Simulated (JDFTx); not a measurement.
# Band-structure run of KCl

- system: KCl (2 atoms in the cell)
- method: Kohn-Sham DFT of a periodic cell, PBEsol, PseudoDojo-SR-PBEsol-0.4.1-standard, no spin polarisation (JDFTx 1.7.0 (patched build))

The structure derives from a Materials Project entry.

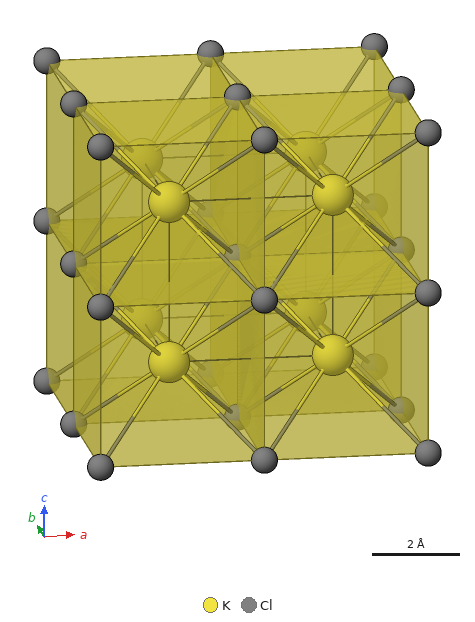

*The structure as given in the input (polyhedral view of the cell of the calculation, seen at an oblique angle; polyhedra are completed across the faces of the cell). An atom can appear more than once, as a periodic image.*

**Input file**
```
include KCl.lattice
coords-type Lattice
include KCl.ionpos

ion-species pseudo/K.upf
ion-species pseudo/Cl.upf
elec-cutoff 37 296
elec-ex-corr gga-PBEsol
elec-smearing Fermi 0.0018374661
elec-n-bands 14
electronic-minimize nIterations 30 energyDiffThreshold 1e-06
davidson-band-ratio 1.3
forces-output-coords Cartesian
include path.kpoints
symmetries none
fix-electron-density run.$VAR

dump-name bands.$VAR
dump End Ecomponents EigStats BandEigs Kpoints Forces
```

**File KCl.lattice**
```
lattice \
    7.2550289788     0.0000000000     0.0000000000 \
    0.0000000000     7.2550289788     0.0000000000 \
    0.0000000000     0.0000000000     7.2550289788
```

**File KCl.ionpos**
```
ion K      0.0000000000     0.0000000000     0.0000000000 1
ion Cl     0.5000000000     0.5000000000     0.5000000000 1
```

**File path.kpoints**
```
kpoint +0.0000000000 +0.0000000000 +0.0000000000 0.020000000000
kpoint +0.0000000000 +0.0833333333 +0.0000000000 0.020000000000
kpoint +0.0000000000 +0.1666666667 +0.0000000000 0.020000000000
kpoint +0.0000000000 +0.2500000000 +0.0000000000 0.020000000000
kpoint +0.0000000000 +0.3333333333 +0.0000000000 0.020000000000
kpoint +0.0000000000 +0.4166666667 +0.0000000000 0.020000000000
kpoint +0.0000000000 +0.5000000000 +0.0000000000 0.020000000000
kpoint +0.0833333333 +0.5000000000 +0.0000000000 0.020000000000
kpoint +0.1666666667 +0.5000000000 +0.0000000000 0.020000000000
kpoint +0.2500000000 +0.5000000000 +0.0000000000 0.020000000000
kpoint +0.3333333333 +0.5000000000 +0.0000000000 0.020000000000
kpoint +0.4166666667 +0.5000000000 +0.0000000000 0.020000000000
kpoint +0.5000000000 +0.5000000000 +0.0000000000 0.020000000000
kpoint +0.4444444444 +0.4444444444 +0.0000000000 0.020000000000
kpoint +0.3888888889 +0.3888888889 +0.0000000000 0.020000000000
kpoint +0.3333333333 +0.3333333333 +0.0000000000 0.020000000000
kpoint +0.2777777778 +0.2777777778 +0.0000000000 0.020000000000
kpoint +0.2222222222 +0.2222222222 +0.0000000000 0.020000000000
kpoint +0.1666666667 +0.1666666667 +0.0000000000 0.020000000000
kpoint +0.1111111111 +0.1111111111 +0.0000000000 0.020000000000
kpoint +0.0555555556 +0.0555555556 +0.0000000000 0.020000000000
kpoint +0.0000000000 +0.0000000000 +0.0000000000 0.020000000000
kpoint +0.0454545455 +0.0454545455 +0.0454545455 0.020000000000
kpoint +0.0909090909 +0.0909090909 +0.0909090909 0.020000000000
kpoint +0.1363636364 +0.1363636364 +0.1363636364 0.020000000000
kpoint +0.1818181818 +0.1818181818 +0.1818181818 0.020000000000
kpoint +0.2272727273 +0.2272727273 +0.2272727273 0.020000000000
kpoint +0.2727272727 +0.2727272727 +0.2727272727 0.020000000000
kpoint +0.3181818182 +0.3181818182 +0.3181818182 0.020000000000
kpoint +0.3636363636 +0.3636363636 +0.3636363636 0.020000000000
kpoint +0.4090909091 +0.4090909091 +0.4090909091 0.020000000000
kpoint +0.4545454545 +0.4545454545 +0.4545454545 0.020000000000
kpoint +0.5000000000 +0.5000000000 +0.5000000000 0.020000000000
kpoint +0.4500000000 +0.5000000000 +0.4500000000 0.020000000000
kpoint +0.4000000000 +0.5000000000 +0.4000000000 0.020000000000
kpoint +0.3500000000 +0.5000000000 +0.3500000000 0.020000000000
kpoint +0.3000000000 +0.5000000000 +0.3000000000 0.020000000000
kpoint +0.2500000000 +0.5000000000 +0.2500000000 0.020000000000
kpoint +0.2000000000 +0.5000000000 +0.2000000000 0.020000000000
kpoint +0.1500000000 +0.5000000000 +0.1500000000 0.020000000000
kpoint +0.1000000000 +0.5000000000 +0.1000000000 0.020000000000
kpoint +0.0500000000 +0.5000000000 +0.0500000000 0.020000000000
kpoint +0.0000000000 +0.5000000000 +0.0000000000 0.020000000000
kpoint +0.5000000000 +0.5000000000 +0.0000000000 0.020000000000
kpoint +0.5000000000 +0.5000000000 +0.0833333333 0.020000000000
kpoint +0.5000000000 +0.5000000000 +0.1666666667 0.020000000000
kpoint +0.5000000000 +0.5000000000 +0.2500000000 0.020000000000
kpoint +0.5000000000 +0.5000000000 +0.3333333333 0.020000000000
kpoint +0.5000000000 +0.5000000000 +0.4166666667 0.020000000000
kpoint +0.5000000000 +0.5000000000 +0.5000000000 0.020000000000
```

Machine: 1 thread of AMD EPYC (Zen 5), 32 GiB of memory available, shared host.

Command:
```bash
jdftx -c 1 -i bands.in -o bands.out
```

**The program's output**
```
*************** JDFTx 1.7.0 (patched build) ***************

Input parsed successfully to the following command list (including defaults):
[... the input with its defaults ...]

---------- Initializing the Grid ----------
R =
[      7.25503            0            0  ]
[            0      7.25503            0  ]
[            0            0      7.25503  ]
unit cell volume = 381.872
G =
[   0.866046          0          0  ]
[          0   0.866046          0  ]
[          0          0   0.866046  ]
Minimum fftbox size, Smin = [  60  60  60  ]
Chosen fftbox size, S = [  60  60  60  ]

---------- Initializing tighter grid for wavefunction operations ----------
R =
[      7.25503            0            0  ]
[            0      7.25503            0  ]
[            0            0      7.25503  ]
unit cell volume = 381.872
G =
[   0.866046          0          0  ]
[          0   0.866046          0  ]
[          0          0   0.866046  ]
Minimum fftbox size, Smin = [  40  40  40  ]
Chosen fftbox size, S = [  40  40  40  ]

---------- Exchange Correlation functional ----------
Initalized PBEsol GGA exchange.
Initalized PBEsol GGA correlation.

---------- Setting up pseudopotentials ----------
Width of ionic core gaussian charges (only for fluid interactions / plotting) set to 0

Reading pseudopotential file 'pseudo/K.upf':
  'K' pseudopotential, 'PBESOL' functional
  Generated using ONCVPSP code by D. R. Hamann
  9 valence electrons, 3 orbitals, 6 projectors, 1001 radial grid points, with lMax = 2
    3S    l: 0   occupation:  2.0   eigenvalue: -1.296039
    3P    l: 1   occupation:  6.0   eigenvalue: -0.690783
    4S    l: 0   occupation:  1.0   eigenvalue: -0.084574
  WARNING: large normalization error in atomic orbital 2s (integral: 0.981092).
  Core radius for overlap checks: 1.56 bohrs.

Reading pseudopotential file 'pseudo/Cl.upf':
  'Cl' pseudopotential, 'PBESOL' functional
  Generated using ONCVPSP code by D. R. Hamann
  7 valence electrons, 2 orbitals, 6 projectors, 1001 radial grid points, with lMax = 2
    3S    l: 0   occupation:  2.0   eigenvalue: -0.757712
    3P    l: 1   occupation:  5.0   eigenvalue: -0.314633
  Core radius for overlap checks: 1.71 bohrs.

Initialized 2 species with 2 total atoms.

Folded 50 k-points by 1x1x1 to 50 k-points.

---------- Setting up k-points, bands, fillings ----------
No reducable k-points.
Computing the number of bands and number of electrons
Calculating initial fillings.
nElectrons:  16.000000   nBands: 14   nStates: 50

----- Setting up reduced wavefunction bases (one per k-point) -----
average nbasis = 4096.820 , ideal nbasis = 4105.008

---------- Setting up ewald sum ----------
Optimum gaussian width for ewald sums = 2.578562 bohr.
Real space sum over 1331 unit cells with max indices [  5  5  5  ]
Reciprocal space sum over 2197 terms with max indices [  6  6  6  ]

---------- Allocating electronic variables ----------
Reading n from file 'run.n' ... done
Initializing wave functions:  linear combination of atomic orbitals
Note: number of bands (14) exceeds available atomic orbitals (9)

----------- Band structure minimization -------------
Minimization will be done independently for each quantum number.

---- Minimization of quantum number:     0  [ +0.0000000 +0.0000000 +0.0000000 ]  0.040000000 ----
BandDavidson: Iter:   0  Eband: +0.058299762260098
BandDavidson: Iter:   1  Eband: +0.031308221995261  dEband: -2.699154e-02
BandDavidson: Iter:   2  Eband: +0.020334422407951  dEband: -1.097380e-02
BandDavidson: Iter:   3  Eband: +0.014212845122098  dEband: -6.121577e-03
[... 1040 lines of inner loops ...]
BandDavidson: Iter:  14  Eband: +0.009327135634052  dEband: -1.569596e-06
BandDavidson: Iter:  15  Eband: +0.009326192895729  dEband: -9.427383e-07
BandDavidson: Converged (dEband<1.000000e-06)
	FillingsUpdate:  mu: +0.198168282  nElectrons: 16.000000

Dumping 'bands.eigStats' ...
	eMin: -0.947104 at state 0 ( [ +0.000000 +0.000000 +0.000000 ] spin 0 )
	HOMO: +0.077833 at state 12 ( [ +0.500000 +0.500000 +0.000000 ] spin 0 )
	mu  : +0.198168
	LUMO: +0.247716 at state 0 ( [ +0.000000 +0.000000 +0.000000 ] spin 0 )
	eMax: +0.487598 at state 43 ( [ +0.500000 +0.500000 +0.000000 ] spin 0 )
	HOMO-LUMO gap: +0.169883
	Optical gap  : +0.177502 at state 0 ( [ +0.000000 +0.000000 +0.000000 ] spin 0 )
Done!
```

**Results in brief**

| quantity | value |
| --- | --- |
| outcome | converged |
| space group (tolerance 0.01 Å) | Pm-3m (221) |
| electrons treated | 16 |
| gap on the band path | 4.62 eV |
| wall time | 21 s |
| peak memory | 0.11 GiB |

Notes on the run: WARNING: large normalization error in atomic orbital 2s (integral: 0.981092).
